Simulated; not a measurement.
**HF: geometry relaxation**

System: HF.
Method: RKS PBE0-D4/def2-TZVP.

Figures and captions count atoms from 1; the log counts them from 0 in places.

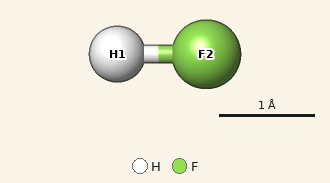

*The input geometry (ball-and-stick view, seen on its broad side; atoms are numbered from 1 in the order of the input).*

Bond lengths as drawn: F–H 0.94 Å.

The input:
```yaml
crystal:
  periodic: [false, false, false]
  atoms:
    - {symbol: H, position_ang: [-0.607222, 1.225299, 0.497301]}
    - {symbol: F, position_ang: [-0.703794, 0.659422, 1.239299]}
basis:
  gaussian: {orbitals: def2-TZVP}
hamiltonian: {xc: pbe0, dispersion: d4}
relax: {f_tol: 0.005, max_steps: 200}
```

Launched with:
```bash
dft run in.yaml --threads 4 --pin off --events-out ev --progress --plain --max-ram 9574MiB
```

The program's output:
```
Functional definition: PBE0
  name "PBE0"
  cite "Adamo & Barone, J. Chem. Phys. 110, 6158 (1999) doi:10.1063/1.478522"
  cite "Perdew, Burke & Ernzerhof, Phys. Rev. Lett. 77, 3865 (1996) doi:10.1103/PhysRevLett.77.3865"
  parent pbe
  parameter a = 0.25
  parameter kappa = 0.804
  parameter beta = 0.06672455060314922
  exchange = (1 - a)*pbe_x(kappa = kappa, mu = beta*pi^2/3) + a*exact_x
  correlation = pbe_c(beta = beta)
200 factors; their error is unknown
mean field evaluation 1: about -2730.4104 eV, gradient 3.1e1 eV
mean field evaluation 2: about -2729.0843 eV, gradient 4.6e1 eV
mean field evaluation 4: about -2731.7795 eV, gradient 1.3e-1 eV
mean field evaluation 8: about -2731.7922 eV, gradient 1.1e-2 eV
mean field -2731.79218757 eV, -100.3915112179 hartree, gradient 6.9e-6 eV, S^2 0.000000; 0 other end points of the search recorded, 0 dependent functions left out
the calculation of the forces begins
reference -2731.79219627 eV, -100.3915115376 hartree; 5, 5 occupied and 32, 32 virtual orbitals, 200 factors
relax step   1: F+E_penalty+E_count = -2731.79370679 eV  Δ(F+E_penalty+E_count) = +0.000e0 eV  max|allowed force component| = 8.136e-1 eV/Å  Δτ_max = 0.0000 Å  (21 SCF iters, accepted)
these checks for a lower state are left out or cut short: starts, cluster_reference, orbital_swaps, neighbouring_geometries, increment
200 factors; their error is unknown
mean field evaluation 16: about -2731.7886 eV, gradient 2.2e-3 eV
mean field -2731.80125747 eV, -100.3918445304 hartree, gradient 2.4e-5 eV, S^2 0.000000; 0 other end points of the search recorded, 0 dependent functions left out
the calculation of the forces begins
reference -2731.80126596 eV, -100.3918448426 hartree; 5, 5 occupied and 32, 32 virtual orbitals, 200 factors
relax step   2: F+E_penalty+E_count = -2731.80277202 eV  Δ(F+E_penalty+E_count) = -9.065e-3 eV  max|allowed force component| = 1.814e-1 eV/Å  Δτ_max = 0.0071 Å  (25 SCF iters, accepted)
these checks for a lower state are left out or cut short: starts, cluster_reference, orbital_swaps, neighbouring_geometries, increment
200 factors; their error is unknown
mean field -2731.80169901 eV, -100.3918607570 hartree, gradient 2.5e-5 eV, S^2 0.000000; 0 other end points of the search recorded, 0 dependent functions left out
the calculation of the forces begins
reference -2731.80170745 eV, -100.3918610669 hartree; 5, 5 occupied and 32, 32 virtual orbitals, 200 factors
relax step   3: F+E_penalty+E_count = -2731.80321224 eV  Δ(F+E_penalty+E_count) = -4.402e-4 eV  max|allowed force component| = 8.789e-3 eV/Å  Δτ_max = 0.0020 Å  (25 SCF iters, accepted)
these checks for a lower state are left out or cut short: starts, cluster_reference, orbital_swaps, neighbouring_geometries, increment
200 factors; their error is unknown
mean field evaluation 32: about -2731.7890 eV, gradient 2.0e-5 eV
mean field -2731.80169948 eV, -100.3918607741 hartree, gradient 2.5e-5 eV, S^2 0.000000; 0 other end points of the search recorded, 0 dependent functions left out
the calculation of the forces begins
reference -2731.80170792 eV, -100.3918610842 hartree; 5, 5 occupied and 32, 32 virtual orbitals, 200 factors
relax step   4: F+E_penalty+E_count = -2731.80321281 eV  Δ(F+E_penalty+E_count) = -5.650e-7 eV  max|allowed force component| = 5.852e-3 eV/Å  Δτ_max = 0.0002 Å  (25 SCF iters, accepted)
these checks for a lower state are left out or cut short: starts, cluster_reference, orbital_swaps, neighbouring_geometries, increment
200 factors; their error is unknown
mean field -2731.80169997 eV, -100.3918607921 hartree, gradient 2.5e-5 eV, S^2 0.000000; 0 other end points of the search recorded, 0 dependent functions left out
the calculation of the forces begins
reference -2731.80170840 eV, -100.3918611022 hartree; 5, 5 occupied and 32, 32 virtual orbitals, 200 factors
relax step   5: F+E_penalty+E_count = -2731.80321326 eV  Δ(F+E_penalty+E_count) = -4.511e-7 eV  max|allowed force component| = 1.599e-6 eV/Å  Δτ_max = 0.0001 Å  (25 SCF iters, accepted)
200 factors; their error is unknown
mean field evaluation 64: about -2731.8017 eV, gradient 1.7e-4 eV
```

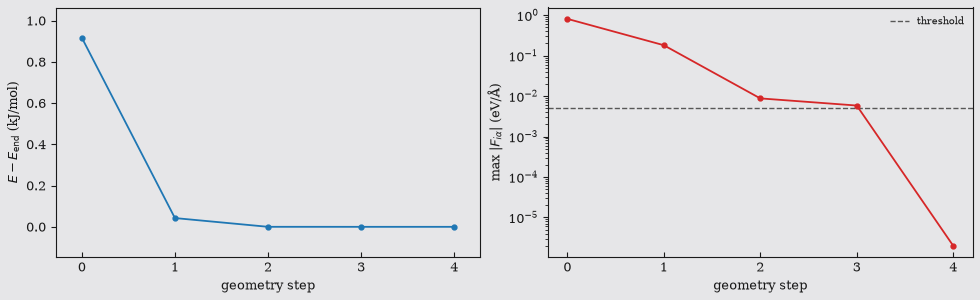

*Progress of the relaxation, step by step (the first geometry is step 0 here and step 1 in the log).*

The largest moves after the best rigid fit, 0.009 Å, are those of H1 and F2. Largest moves by element: F 0.009 Å, H 0.009 Å. Among the contacts that change: H1–F2 0.938 → 0.920 Å. Over 4 geometry steps the energy falls by 0.92 kJ/mol. Largest force component: 0.81 eV/Å at the start, under 0.0001 eV/Å at the end. (Atoms are counted from 1 in the order of the input.)

```
mean field -2731.80169997 eV, -100.3918607921 hartree, gradient 2.5e-5 eV, S^2 0.000000; 1 other end points of the search recorded, 0 dependent functions left out
the calculation of the forces begins
reference -2731.80170840 eV, -100.3918611022 hartree; 5, 5 occupied and 32, 32 virtual orbitals, 200 factors
Total energy: -2731.80322170 eV, -100.3919167147 hartree
Atom 0 at    -0.608153     1.219845     0.504453 Å, force    -0.000000    -0.000001     0.000002 eV/Å
Atom 1 at    -0.702863     0.664876     1.232147 Å, force     0.000000     0.000001    -0.000002 eV/Å
Dipole moment:     0.041261     0.241774    -0.317022 e Å
```

Trajectory as extended XYZ (Å, eV, eV/Å), 5 frames, from step=1 to step=5:
```
2
Properties=species:S:1:pos:R:3:forces:R:3 step=1 energy=-2731.79371
H    -0.6072    1.2253    0.4973   -0.1059  -0.6205   0.8136
F    -0.7038    0.6594    1.2393    0.1059   0.6205  -0.8136
2
Properties=species:S:1:pos:R:3:forces:R:3 step=2 energy=-2731.80277
H    -0.6080    1.2210    0.5029   -0.0236  -0.1383   0.1814
F    -0.7031    0.6637    1.2337    0.0236   0.1383  -0.1814
2
Properties=species:S:1:pos:R:3:forces:R:3 step=3 energy=-2731.80321
H    -0.6082    1.2198    0.5045    0.0011   0.0067  -0.0088
F    -0.7029    0.6649    1.2321   -0.0011  -0.0067   0.0088
2
Properties=species:S:1:pos:R:3:forces:R:3 step=4 energy=-2731.80321
H    -0.6081    1.2199    0.5044   -0.0008  -0.0045   0.0059
F    -0.7029    0.6648    1.2322    0.0008   0.0045  -0.0059
2
Properties=species:S:1:pos:R:3:forces:R:3 step=5 energy=-2731.80321
H    -0.6082    1.2198    0.5045    0.0000   0.0000   0.0000
F    -0.7029    0.6649    1.2321    0.0000   0.0000   0.0000
```

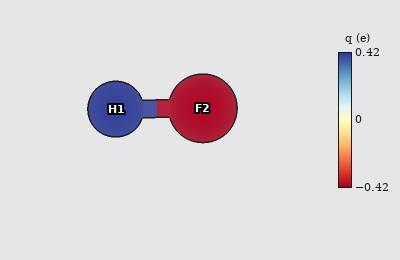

*Mulliken charges, as the colour of each atom (ball-and-stick view, seen on its broad side; atoms are numbered from 1 in the order of the input; Mulliken charges depend strongly on the basis).*

By element: H +0.40 and F −0.40 e.

Results in brief:

- outcome: converged
- total energy: −2731.8032 eV
- mean-field energy: −2731.8017 eV
- dispersion energy: −0.0015 eV
- SCF solution under orbital rotations: stable
- largest force (length of the vector) at the end: under 0.001 eV/Å
- dipole moment: 1.93 D
- hardware: 4 threads of AMD EPYC, 31 GiB of memory available, shared host
- peak memory: 0.41 GiB

The PBE0-D4/def2-TZVP relaxation behind this (2 atoms in its input) took 0.3 s of wall time on 4 threads of AMD EPYC 9R45. The machine was shared, so the time is rough. The program was a development build.
